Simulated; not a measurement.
# Where V_Si puts its levels in the gap of Si (Fd-3m)

Wanted: the transition levels of a vacancy in Si (Fd-3m), from a cell of 54 host atoms with 1 Si taken out.

Program: an electronic-structure code. Level of theory: place-levels on PBEsol runs: charge-transition levels and formation energies with image-charge correction and potential alignment at the atomic sites. Results are calculated unless marked as measured.

**Measured values to reproduce.**

For Si, diamond cubic (unstructured n-type silicon wafer, reference for black silicon, 300 K), “Enhanced near-infrared absorber: two-step fabricated structured black silicon and its device application” (2018, pmc:6179974) gives, by absorptance spectroscopy with Tauc analysis: band gap (indirect optical gap from Tauc plot of Kubelka-Munk function) 1.12 eV [Extrapolated Tauc tangent of Kubelka-Munk function at room temperature; phonon-assisted …].

## 1. Set-up

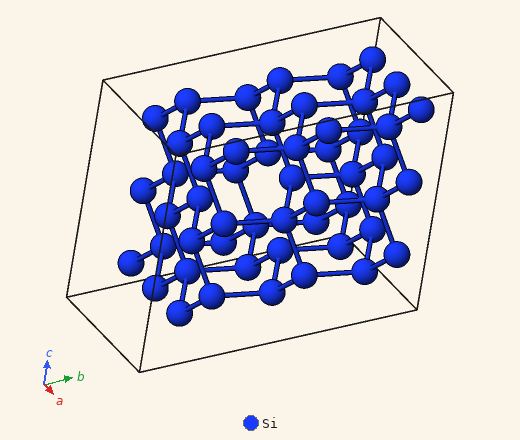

Start, viewed slightly off an axis; silicon blue.

The cell holds 53 atoms: 53 Si. Cell: a = 11.527 Å, b = 11.527 Å, c = 11.527 Å, α = 60.0°, β = 60.0°, γ = 60.0°. It derives from Si (space group Fd-3m). Nearest the centre at fractional (0.500, 0.500, 0.500): Si25 at 2.35 Å, Si21 at 2.35 Å, Si9 at 2.35 Å, Si27 at 2.35 Å, Si39 at 3.84 Å, Si45 at 3.84 Å, Si33 at 3.84 Å, Si31 at 3.84 Å.

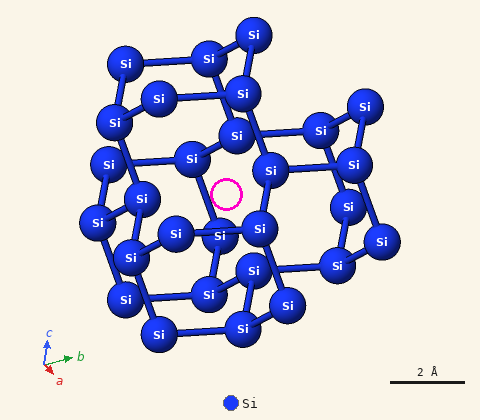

The atoms within 5 Å of the centre. A ring marks the centre wherever it is empty.

Coordinates:

```xyz
53
Lattice="0.0000 8.1506 8.1506 8.1506 0.0000 8.1506 8.1506 8.1506 0.0000" Properties=species:S:1:pos:R:3 pbc="T T T"
Si    4.0753    4.0753    4.0753
Si    2.7169    2.7169    2.7169
Si    6.7922    6.7922    4.0753
Si    5.4337    5.4337    2.7169
Si    9.5090    9.5090    4.0753
Si    8.1506    8.1506    2.7169
Si    6.7922    4.0753    6.7922
Si    5.4337    2.7169    5.4337
Si    9.5090    6.7922    6.7922
Si    8.1506    5.4337    5.4337
Si   12.2259    9.5090    6.7922
Si   10.8674    8.1506    5.4337
Si    9.5090    4.0753    9.5090
Si    8.1506    2.7169    8.1506
Si   12.2259    6.7922    9.5090
Si   10.8674    5.4337    8.1506
Si   14.9427    9.5090    9.5090
Si   13.5843    8.1506    8.1506
Si    4.0753    6.7922    6.7922
Si    2.7169    5.4337    5.4337
Si    6.7922    9.5090    6.7922
Si    5.4337    8.1506    5.4337
Si    9.5090   12.2259    6.7922
Si    8.1506   10.8674    5.4337
Si    6.7922    6.7922    9.5090
Si    5.4337    5.4337    8.1506
Si    9.5090    9.5090    9.5090
Si   12.2259   12.2259    9.5090
Si   10.8674   10.8674    8.1506
Si    9.5090    6.7922   12.2259
Si    8.1506    5.4337   10.8674
Si   12.2259    9.5090   12.2259
Si   10.8674    8.1506   10.8674
Si   14.9427   12.2259   12.2259
Si   13.5843   10.8674   10.8674
Si    4.0753    9.5090    9.5090
Si    2.7169    8.1506    8.1506
Si    6.7922   12.2259    9.5090
Si    5.4337   10.8674    8.1506
Si    9.5090   14.9427    9.5090
Si    8.1506   13.5843    8.1506
Si    6.7922    9.5090   12.2259
Si    5.4337    8.1506   10.8674
Si    9.5090   12.2259   12.2259
Si    8.1506   10.8674   10.8674
Si   12.2259   14.9427   12.2259
Si   10.8674   13.5843   10.8674
Si    9.5090    9.5090   14.9427
Si    8.1506    8.1506   13.5843
Si   12.2259   12.2259   14.9427
Si   10.8674   10.8674   13.5843
Si   14.9427   14.9427   14.9427
Si   13.5843   13.5843   13.5843
```

The host's dielectric constants go in as inputs: 13.29 for the electrons alone, 13.29 with the ions, computed on the host (DFPT, PBEsol).

The cell's shortest repeat is 11.5 Å.

## 2. The runs of each charge state

Levels follow from differences of total energies between charge states, each relaxed by itself.

Random displacements of about 0.05 Å break the site symmetry at the start, so that the relaxation can reach a distorted minimum if there is one. Forces are taken at the zone centre alone. The cell holds 2 electrons more than the neutral one, with a uniform background that keeps it neutral on the whole.

One state's input; the others differ in charge, spin, start and seed, and in occupations where the table says so.

File qm2.relax_smeared/input.yaml:

```yaml
crystal:
  lattice:
    - [0.0, 2.71686156, 2.71686156]
    - [2.71686156, 0.0, 2.71686156]
    - [2.71686156, 2.71686156, 0.0]
  atoms:
    - { symbol: Si, position: [0.75, 0.75, 0.75] }
    - { symbol: Si, position: [0.5, 0.5, 0.5] }
  supercell: [3, 3, 3]
  defects: [{ vacancy: 27 }]
total_charge: -2
basis:
  ecutwfc: 420
  xc_grid: 2
hamiltonian:
  xc: pbesol
kpoints:
  mp_grid: { grid: [1, 1, 1] }
scf:
  occupations: { method: fermi_dirac, width: 0.01 }
  max_iter: 60
output:
  forces: true
  charged_corrections: { epsilon: 13.29, static_epsilon: 13.29 }
relax:
  f_tol: 0.02
  max_steps: 80
  random_displacement: { amplitude: 0.05, seed: 6594 }
checkpoint:
  write: "../qm2.relax_smeared.run"
  compress: false
  write_wavefunctions: true
  write_every: 100000
```

Command:

```
> dft run input.yaml --threads 4 --pin off --max-ram 6594MiB --backend cpu --events-out ev --progress --plain --runs-dir out
```

The relaxed structure is kept and the sampling changed to a 2×2×2 shifted mesh.

The run of this state that the levels use, under PBEsol:

File qm2.point/input.yaml:

```yaml
crystal:
  checkpoint: "../qm2.relax_smeared.run"
  host: checkpoint
total_charge: -2
basis:
  ecutwfc: 420
  xc_grid: 2
hamiltonian:
  xc: pbesol
kpoints:
  mp_grid: { grid: [2, 2, 2], shift: [0.5, 0.5, 0.5] }
scf:
  occupations: { method: fermi_dirac, width: 0.01 }
  max_iter: 60
output:
  forces: true
  eigenvalues: true
  charged_corrections:
    epsilon: 13.29
    static_epsilon: 13.29
    defect_position: [0.5, 0.5, 0.5]
  eigenstates: { localisation: true }
  populations: true
checkpoint:
  read: "../qm2.relax_smeared.run"
  write: "../qm2.point.run"
  compress: false
  write_wavefunctions: false
  write_every: 100000
```

Relaxations under PBEsol at the zone centre alone; times on 4 threads of Arm Neoverse V2, shared host:

| charge | moment (μB) | occupations | outcome | steps | largest displacement against the far atoms (Å) | time |
| --- | --- | --- | --- | --- | --- | --- |
| −2 | 0 | fixed | not converged | - | - | 15 s |
| −2 | 0 | fermi-dirac | converged | 14 | 1.25 | 43 s |
| −2 | 2 | fixed | converged | 24 | 1.33 | 3.4 min |
| −1 | 1 | fixed | converged | 16 | 1.32 | 2.4 min |
| 0 | 0 | fixed | not converged | - | - | 12 s |
| 0 | 0 | fermi-dirac | converged | 14 | 1.31 | 42 s |
| 0 | 2 | fixed | converged | 10 | 0.63 | 80 s |
| +1 | 1 | fixed | converged | 8 | 0.76 | 65 s |
| +2 | 0 | fixed | converged | 5 | 0.24 | 15 s |
| +2 | 2 | fixed | converged | 10 | 0.75 | 72 s |

Single points under PBEsol at a 2×2×2 shifted mesh; times on 4 threads of Arm Neoverse V2, shared host:

| charge | moment (μB) | occupations | outcome | time |
| --- | --- | --- | --- | --- |
| −2 | 0 | fermi-dirac | converged | 44 s |
| −2 | 2 | fermi-dirac | converged | 2 min |
| −1 | 1 | fermi-dirac | converged | 1.9 min |
| 0 | 0 | fermi-dirac | converged | 48 s |
| 0 | 2 | fermi-dirac | converged | 2.3 min |
| +1 | 1 | fermi-dirac | converged | 1.8 min |
| +2 | 0 | fermi-dirac | converged | 44 s |
| +2 | 2 | fermi-dirac | converged | 1.9 min |

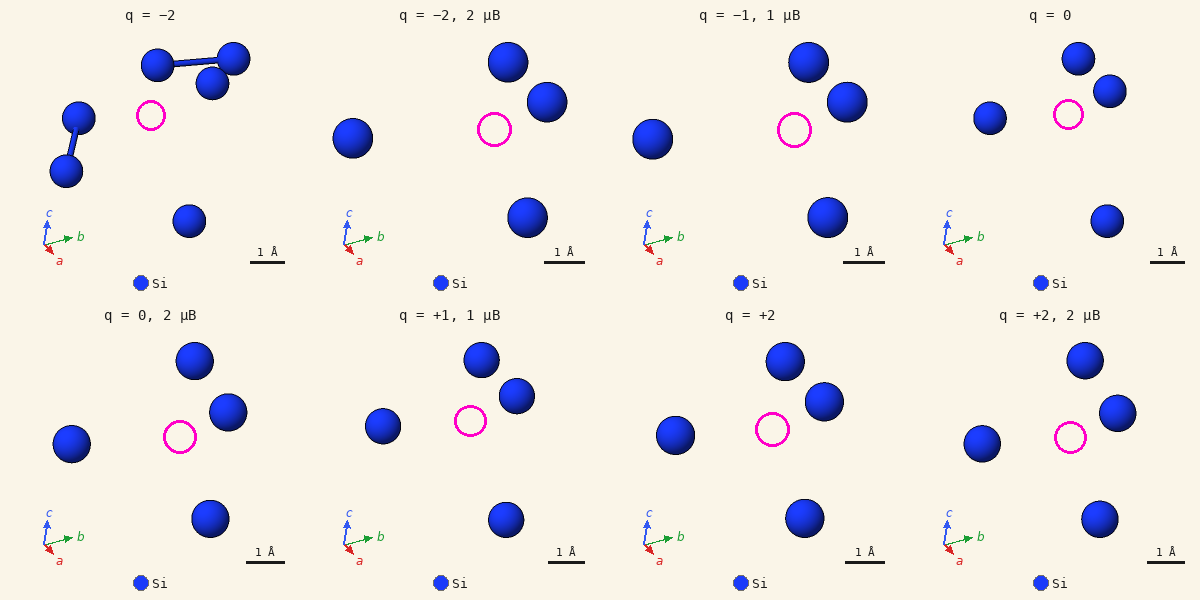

The structures near the centre after relaxation with PBEsol, by charge. A ring marks the centre wherever it is empty. Bonds to atoms that aren't drawn are left out.

Distances (Å) from the ideal centre to the nearest atoms after relaxation with PBEsol:

| charge | moment (μB) | 1. | 2. | 3. | 4. | 5. | 6. |
| --- | --- | --- | --- | --- | --- | --- | --- |
| −2 | 0 | Si 2.22 | Si 2.23 | Si 3.57 | Si 3.58 | Si 3.75 | Si 3.76 |
| −2 | 2 | Si 2.49 | Si 2.49 | Si 2.50 | Si 3.65 | Si 3.83 | Si 3.84 |
| −1 | 1 | Si 2.46 | Si 2.47 | Si 2.48 | Si 3.64 | Si 3.83 | Si 3.83 |
| 0 | 0 | Si 2.44 | Si 2.45 | Si 2.46 | Si 3.62 | Si 3.83 | Si 3.83 |
| 0 | 2 | Si 2.44 | Si 2.45 | Si 2.97 | Si 2.98 | Si 3.82 | Si 3.82 |
| +1 | 1 | Si 2.52 | Si 2.52 | Si 2.52 | Si 3.11 | Si 3.83 | Si 3.83 |
| +2 | 0 | Si 2.59 | Si 2.59 | Si 2.59 | Si 2.59 | Si 3.85 | Si 3.85 |
| +2 | 2 | Si 2.48 | Si 2.48 | Si 2.49 | Si 3.09 | Si 3.83 | Si 3.83 |

[end of part 1 of 2]

[Logs are printed without paths, hosts, clocks, repeated set-up lines and the standing remarks that a program may print on its own settings, such as how far it seeks lower states.]

[Hosts, paths, dates, database ids (printed as entryN), source tags and the programs' standing remarks are cut or masked in the printed files.]

[Where a table of states has a column of steps, it counts the stored structures, which are thinned; the runs took as many ionic steps or more.]

[A defect's name tells the site on which it was built; relaxed atoms can leave that site.]

[For some hosts the program warned that the k-mesh of the response run may be too coarse for force constants and the static dielectric constant; such warnings are not shown here.]
